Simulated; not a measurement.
Run report: BSiNH₅ (charge −1), single-point calculation

The run: single-point calculation of BSiNH₅, charge −1. Method and program: RKS r2SCAN-D4/def2-TZVPPD.

The geometry comes from this level: PBE0-D4/def2-TZVPD.

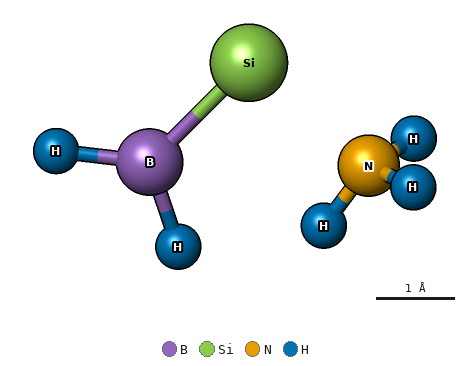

Figure 1. The structure as given in the input (ball-and-stick view, seen at a tilt).

### Input file
```yaml
crystal:
  periodic: [false, false, false]
  atoms:
    - {symbol: B, position_ang: [-0.984081, 0.710168, -0.564366]}
    - {symbol: Si, position_ang: [0.765059, 1.026246, 0.088519]}
    - {symbol: N, position_ang: [0.926754, -1.007413, 0.624669]}
    - {symbol: H, position_ang: [-1.470081, -0.427438, -0.501979]}
    - {symbol: H, position_ang: [-1.715408, 1.544919, -1.061170]}
    - {symbol: H, position_ang: [1.040608, -1.150992, 1.618471]}
    - {symbol: H, position_ang: [0.003247, -1.312813, 0.315639]}
    - {symbol: H, position_ang: [1.654511, -1.495287, 0.121139]}
basis:
  gaussian: {orbitals: "def2-TZVPPD.json"}
total_charge: -1
hamiltonian: {xc: r2scan, dispersion: d4}
```

Hardware: 2 threads of Arm Neoverse V1, 23 GiB of memory available, shared host.

Command:
```bash
dft run in.yaml --threads 2 --pin off --events-out ev --progress --plain --max-ram 4352MiB
```

### The program's output
```
Functional definition: r2SCAN
  name "r2SCAN"
  cite "Furness, Kaplan, Ning, Perdew & Sun, J. Phys. Chem. Lett. 11, 8208 (2020) doi:10.1021/acs.jpclett.0c02405"
  cite "Furness, Kaplan, Ning, Perdew & Sun, J. Phys. Chem. Lett. 11, 9248 (2020) doi:10.1021/acs.jpclett.0c03077"
  parent r2scan
  parameter k0 = 0.174
  parameter k1 = 0.065
  parameter a1 = 4.9479
  exchange = r2scan_x(k0 = k0, k1 = k1, a1 = a1)
  correlation = r2scan_c
944 factors; their error is unknown
mean field evaluation 1: about -10114.8173 eV, gradient 4.8e1 eV
mean field evaluation 2: about -10053.2919 eV, gradient 1.0e2 eV
mean field evaluation 4: about -10122.4737 eV, gradient 1.6e1 eV
mean field evaluation 8: about -10123.0480 eV, gradient 9.4e-2 eV
mean field evaluation 16: about -10123.0277 eV, gradient 5.8e-5 eV
mean field -10123.02774653 eV, -372.0144080504 hartree, gradient 5.8e-5 eV, S^2 0.000000; 0 other end points of the search recorded, 0 dependent functions left out
reference -10123.02776307 eV, -372.0144086582 hartree; 16, 16 occupied and 191, 191 virtual orbitals, 944 factors
Total energy: -10123.06619939 eV, -372.0158211668 hartree
```

### Summary

| quantity | value |
| --- | --- |
| outcome | converged |
| total energy | −10123.0662 eV |
| mean-field energy | −10123.0278 eV |
| dispersion energy | −0.0384 eV |
| SCF solution under orbital rotations | stable |
| wall time | 4.6 s (CPU time 8.5 s) |
| peak memory | 0.23 GiB |
